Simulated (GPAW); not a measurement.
# KNiF3: which magnetic order is lowest

Aim: find out whether KNiF3 carries moments, and which collinear order costs least.

Method: PBE with U = 6 eV on Ni d; plane waves with GPAW's PAW setups, scalar-relativistic, in GPAW 26.7.0.

The database entry behind the starting cell differs from later determinations by our own check (about 0.35 % short), so it need not match the best structure at ambient conditions.

### Step 1. The starting structure

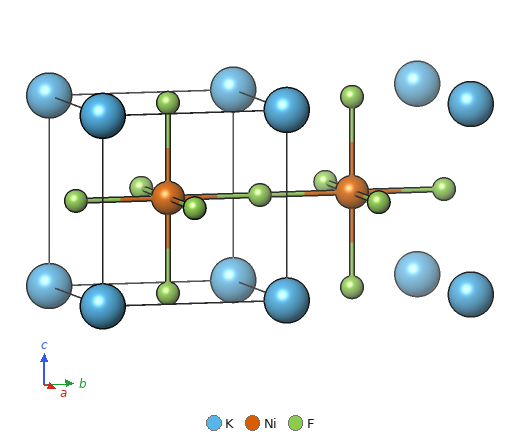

The cell as given, slightly off an axis (potassium blue, nickel orange, fluorine green). 1×2×1 cells are drawn. Some periodic images of atoms are drawn too.

Structure file:

```cif
data_structure
_symmetry_space_group_name_H-M 'P 1'
_symmetry_Int_Tables_number 1
_cell_length_a 4.0000
_cell_length_b 4.0000
_cell_length_c 4.0000
_cell_angle_alpha 90.000
_cell_angle_beta 90.000
_cell_angle_gamma 90.000
_cell_volume 64.00
loop_
_atom_site_label
_atom_site_type_symbol
_atom_site_fract_x
_atom_site_fract_y
_atom_site_fract_z
_atom_site_occupancy
K1 K 0.00000 0.00000 0.00000 1
Ni2 Ni 0.50000 0.50000 0.50000 1
F3 F 0.50000 0.50000 0.00000 1
F4 F 0.00000 0.50000 0.50000 1
F5 F 0.50000 0.00000 0.50000 1
```

### Step 2. Order 1, typed as ferro +

The parallel start comes first: it fits the smallest cell, keeps the most symmetry and shows whether parallel moments form. A Hubbard term is added for the open shell, at a value in common use.

Contents of order1.py:

```python
import json
import numpy as np
from ase import Atoms
from ase.parallel import paropen, parprint
from gpaw import GPAW

atoms = Atoms(['K', 'Ni', 'F', 'F', 'F'],
    cell=[[4.0, 0.0, 0.0],
         [0.0, 4.0, 0.0],
         [0.0, 0.0, 4.0]],
    scaled_positions=[[0.0, 0.0, 0.0],
         [0.5, 0.5, 0.5],
         [0.5, 0.5, 0.0],
         [0.0, 0.5, 0.5],
         [0.5, 0.0, 0.5]],
    pbc=True,
    magmoms=[0.0, 2.0, 0.0, 0.0, 0.0])
atoms.calc = GPAW(mode={'name': 'pw', 'ecut': 700},
    xc='PBE',
    kpts={'size': (6, 6, 6), 'gamma': True},
    occupations={'name': 'fermi-dirac', 'width': 0.05},
    convergence={'density': 1e-05, 'energy': 1e-05},
    maxiter=200,
    setups={'Ni': ':d,6.0'},
    symmetry={'tolerance': 1e-4},
    txt='order1.txt')
e = atoms.get_potential_energy(force_consistent=True)
res = {'free_energy': e, 'energy_sigma0': atoms.get_potential_energy(), 'fermi_energy': atoms.calc.get_fermi_level()}
res['moments'] = atoms.get_magnetic_moments().tolist()
res['total'] = atoms.get_magnetic_moment()
parprint('site moments (muB):', np.round(res['moments'], 3))
parprint(f"total moment: {res['total']:.3f} muB")
parprint(f'free energy: {e:.6f} eV')
atoms.calc.write('order1.gpw')
with paropen('results.json', 'w') as f:
    json.dump(res, f)
```

Run with:

```bash
$ OMP_NUM_THREADS=1 mpirun -n 4 gpaw python order1.py > order1.log
```

Numbers of over 12 decimals in the logs are rounded to 6 here.

Output:

```text
site moments (muB): [-0.     1.865  0.037  0.037  0.037]
total moment: 2.000 muB
free energy: -24.155440 eV

--- order1.txt ---
Input parameters:
  mode=PW(ecut=700),
  convergence={'density': 1e-05, 'energy': 1e-05},
  kpts=MonkhorstPack(size=(6, 6, 6), gamma=True),
  maxiter=200,
  occupations=Occupations(name='fermi-dirac', width=0.05),
  setups={'Ni': ':d,6.0'},
  symmetry=Symmetry(tolerance=0.0001),
  xc=XC(name='PBE')

Diagonalizing LCAO Hamiltonian
Converting LCAO to pw mode
   .---------.
  /|         |
 * |         |
 |F|   Ni    |
 | |  F      |
 | .---------.
 |/    F    /
 K---------*

Atoms  # Å, Bohr magnetons
|   | symbol |        x |        y |        z |    initial magnetic moments |
|---|--------|----------|----------|----------|-----------------------------|
| 0 |      K | 0.000000 | 0.000000 | 0.000000 | ( 0.0000,  0.0000,  0.0000) |
| 1 |     Ni | 2.000000 | 2.000000 | 2.000000 | ( 0.0000,  0.0000,  2.0000) |
| 2 |      F | 2.000000 | 2.000000 | 0.000000 | ( 0.0000,  0.0000,  0.0000) |
| 3 |      F | 0.000000 | 2.000000 | 2.000000 | ( 0.0000,  0.0000,  0.0000) |
| 4 |      F | 2.000000 | 0.000000 | 2.000000 | ( 0.0000,  0.0000,  0.0000) |

Unit cell  # Å
| periodic |        x |        y |        z |  lengths |    angles |
|----------|----------|----------|----------|----------|-----------|
|      yes | 4.000000 | 0.000000 | 0.000000 | 4.000000 | 90.000000 |
|      yes | 0.000000 | 4.000000 | 0.000000 | 4.000000 | 90.000000 |
|      yes | 0.000000 | 0.000000 | 4.000000 | 4.000000 | 90.000000 |

Number of symmetries: 48

BZ-sampling:
  Number of BZ points: 216
  Number of IBZ points: 20

  Monkhorst-Pack size: [6, 6, 6]
  Monkhorst-Pack shift: [0.083333, 0.083333, 0.083333]

K-points  # in reciprocal-cell coordinates
|     |                                coordinates |     weight |
|-----|--------------------------------------------|------------|
|   0 | (  0.00000000,   0.00000000,   0.00000000) | 0.00462963 |
|   1 | (  0.16666667,   0.00000000,   0.00000000) | 0.02777778 |
|   2 | (  0.16666667,   0.16666667,   0.00000000) | 0.05555556 |
|   3 | (  0.16666667,   0.16666667,   0.16666667) | 0.03703704 |
|   4 | (  0.33333333,   0.00000000,   0.00000000) | 0.02777778 |
|   5 | (  0.33333333,   0.16666667,   0.00000000) | 0.11111111 |
|   6 | (  0.33333333,   0.16666667,   0.16666667) | 0.11111111 |
|   7 | (  0.33333333,   0.33333333,   0.00000000) | 0.05555556 |
|   8 | (  0.33333333,   0.33333333,   0.16666667) | 0.11111111 |
|   9 | (  0.33333333,   0.33333333,   0.33333333) | 0.03703704 |
| ... |                                            |            |
|  19 | (  0.50000000,   0.50000000,   0.50000000) | 0.00462963 |

Plane wave coefficients: 2730
Cutoff: 700.0 eV

Spin-components: 2 (collinear spins)
Bands:           29
Projectors:      26
Spin-degeneracy: 1
Datatype:        complex128

Parallelization:
  kpt:    4
  domain: 1
  band:   1

Density:
  Valence electrons: 46.0
  Components: 2
  Grid points: [25 25 25]
  Charge: 0.0  # |e|

Potential:
  Grid points: [25 25 25]

species:
  K:
    name:    Potassium
    Z:       19.0
    valence: 9
    core:    10
    charge:  0.0  # [|e|]
    compensation charges:
      type: gauss
      rc: 0.35  # [Å]
      lmax: 2
    cutoffs:
      filter: 1.91  # [Å]
      core: 1.27  # [Å]
    projectors
    | kind |    occ | energy [eV] | rcut [Å] |
    |------|--------|-------------|----------|
    |   3s |  2.000 |     -35.338 |    1.122 |
    |   4s |  1.000 |      -2.319 |    1.122 |
    |   3p |  6.000 |     -18.813 |    1.106 |
    |    p |        |       8.398 |    1.106 |
    |    d |        |       0.000 |    0.937 |

    Using partial waves for K as LCAO basis

  Ni:
    name:    Nickel
    Z:       28.0
    valence: 16
    core:    12
    charge:  0.0  # [|e|]
    Hubbard: {U: 6.0,  # eV
              l: 2,
              scale: True}
    compensation charges:
      type: gauss
      rc: 0.36  # [Å]
      lmax: 2
    cutoffs:
      filter: 2.14  # [Å]
      core: 1.98  # [Å]
    projectors
    | kind |    occ | energy [eV] | rcut [Å] |
    |------|--------|-------------|----------|
    |   4s |  2.000 |      -5.642 |    1.164 |
    |   3p |  6.000 |     -71.394 |    1.207 |
    |   4p |  0.000 |      -1.226 |    1.207 |
    |   3d |  8.000 |      -8.875 |    1.138 |
    |    s |        |      21.570 |    1.164 |
    |    d |        |      18.337 |    1.138 |

    Using partial waves for Ni as LCAO basis

  F:
    name:    Fluorine
    Z:       9.0
    valence: 7
    core:    2
    charge:  0.0  # [|e|]
    compensation charges:
      type: gauss
      rc: 0.20  # [Å]
      lmax: 2
    cutoffs:
      filter: 1.14  # [Å]
      core: 0.74  # [Å]
    projectors
    | kind |    occ | energy [eV] | rcut [Å] |
    |------|--------|-------------|----------|
    |   2s |  2.000 |     -29.898 |    0.635 |
    |   2p |  5.000 |     -11.110 |    0.635 |
    |    s |        |      -2.687 |    0.635 |
    |    p |        |      16.102 |    0.635 |
    |    d |        |       0.000 |    0.635 |

    Using partial waves for F as LCAO basis

Reference energy: -65892.494021  # eV

eigensolver:
  PPCG
  Converge bands: occupied
  niter=2

density mixing:
  MSR1-Mixer
  Pratt-step length: 0.05
  Maximum mixing coefficient: 0.75
  Old densities: 10
  SVD Regularization: 0.005
  Good broyden scale: 1.0
  Trust region scale: 1.0
  Backstep threshold: 4.0
  History deletion threshold: 6.0
  Fourier metric: weight=20.0, sigma=0.015

occupation numbers:
  Fermi-Dirac:
    width: 0.0500  # eV

poisson solver:
  ecut: 5600.0  # eV

xc functional:
  name: PBE with 2 nearest neighbor stencil

convergence criteria:
- Maximum integral of absolute [dens]ity change: 1e-05 electrons / valence electron
- Maximum [total energy] change in last 3 cyles: 1e-05 eV / valence electron
- Maximum integral of absolute [eigenst]ate change: 4e-08 eV^2 / valence electron
maximum number of iterations: 200

SCF iterations
|iter     |      energy | eigst |  dens |  magmom |
|---------|-------------|-------|-------|---------|
|iter:   1|       0s |  -21.651105 | +0.07 |       |  +2.0036|
|iter:   2|       1s |  -21.651787 | -1.90 | -1.17 |  +2.0034|
|iter:   3|       2s |  -23.959543 | -0.70 | -1.21 |  +2.0015|
|iter:   4|       3s |  -24.125451 | -2.58 | -1.72 |  +2.0006|
|iter:   5|       4s |  -24.154387 | -2.59 | -2.07 |  +2.0000|
|iter:   6|       5s |  -24.154807 | -4.23 | -2.82 |  +2.0000|
|iter:   7|       6s |  -24.155384 | -5.48 | -3.17 |  +2.0000|
|iter:   8|       6s |  -24.155437 | -6.12 | -3.69 |  +2.0000|
|iter:   9|       7s |  -24.155439c| -7.27 | -4.30 |  +2.0000|
|iter:  10|       8s |  -24.155440c| -7.94c| -4.79 |  +2.0000|
|iter:  11|       9s |  -24.155440c| -8.77c| -5.48c|  +2.0000|

Converged in 11 steps
Energy contributions relative to reference atoms: (reference = -65892.494021)

Energy contributions:
  Kinetic:          53.596357
  Coulomb:         -45.631147
  Zero:             -0.224348
  External:          0.000000
  Xc:              -31.896302
  Entropy:          -0.000000
  Spinorbit:         0.000000
  ----------------------------
  Free energy:     -24.155440
  Extrapolated:    -24.155440

dipole moment: (-26.500934, -26.500934, -26.500934)  # |e|*Ang

Total magnetic moment: (0.000000, 0.000000, 2.000000)

Local magnetic moments
|        x |        y |         z |
|----------|----------|-----------|
| 0.000000 | 0.000000 | -0.000174 |  # K    0
| 0.000000 | 0.000000 |  1.865171 |  # Ni   1
| 0.000000 | 0.000000 |  0.037131 |  # F    2
| 0.000000 | 0.000000 |  0.037131 |  # F    3
| 0.000000 | 0.000000 |  0.037131 |  # F    4

Fermi level: 4.366
Eigenvalues  # (at kpt = [0.000, 0.000, 0.000])
| band index |      eig [eV] | occ [0-1] |      eig [eV] | occ [0-1] |
|------------|---------------|-----------|---------------|-----------|
|          0 |       -60.932 |     1.000 |       -58.629 |     1.000 |
|        ... |               |           |               |           |
|         15 |        -1.332 |     1.000 |        -0.222 |     1.000 |
|         16 |        -1.332 |     1.000 |         0.079 |     1.000 |
|         17 |        -1.332 |     1.000 |         0.079 |     1.000 |
|         18 |         0.039 |     1.000 |         0.079 |     1.000 |
|         19 |         0.039 |     1.000 |         0.342 |     1.000 |
|         20 |         0.039 |     1.000 |         0.342 |     1.000 |
|         21 |         0.264 |     1.000 |         0.342 |     1.000 |
|         22 |         0.264 |     1.000 |         7.097 |     0.000 |
|         23 |         0.264 |     1.000 |         7.097 |     0.000 |
|         24 |         7.173 |     0.000 |         7.368 |     0.000 |
|         25 |        10.910 |     0.000 |        10.935 |     0.000 |
|         26 |        10.910 |     0.000 |        10.935 |     0.000 |
|         27 |        12.945 |     0.000 |        13.302 |     0.000 |
|         28 |        13.626 |     0.000 |        17.272 |     0.000 |

Gap: 5.000 eV
Transition (v -> c):
  (s=0, k=19, n=23, [0.50, 0.50, 0.50]) -> (s=1, k=0, n=22, [0.00, 0.00, 0.00])
Direct/indirect transitions are different
Direct gap: 5.163 eV
Transition at: (s=0->1, k=16, n=23, [0.50, 0.50, 0.00])
```

The job ended after 13 s (4 MPI ranks of Intel Xeon Platinum 8559C (Emerald Rapids), shared host; peak memory 0.85 GiB).

Spin moment in the augmentation sphere by atom:

| atom | spin moment in the augmentation sphere (μB) |
| --- | --- |
| K1 | 0.00 |
| Ni2 | 1.87 |
| F3 | 0.04 |
| F4 | 0.04 |
| F5 | 0.04 |

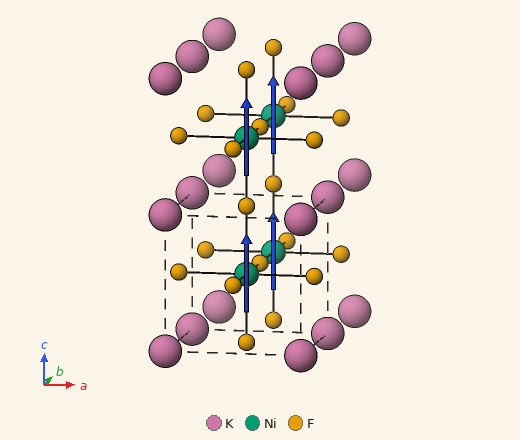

Spin moment in the augmentation sphere as arrows, the longest 1.87 μB. Up and down stand for the sign. Arrows give size and sign along the axis of quantisation, drawn up and down the page. 1×2×2 cells are drawn. Some periodic images of atoms are drawn too.

Numbers from this step:

| Property | Result |
| --- | --- |
| magnetization | 2 μB |
| final state | ferromagnetic |

After 11 cycles the largest moment stands at 1.87 μB.

(Part 1 of 2 ends here.)

[Logs and program files are shortened in this print: banners, set-up blocks, solver, clock and traceback lines can be left out without a mark of their own.]

[Logs are printed without paths, hosts, clocks, repeated set-up lines and the standing remarks that a program may print on its own settings, such as how far it seeks lower states.]

[Hosts, paths, dates, database ids (printed as entryN), source tags and the programs' standing remarks are cut or masked in the printed files.]

[Where a cell is said to come from a database of computed structures, the database is the Materials Project.]
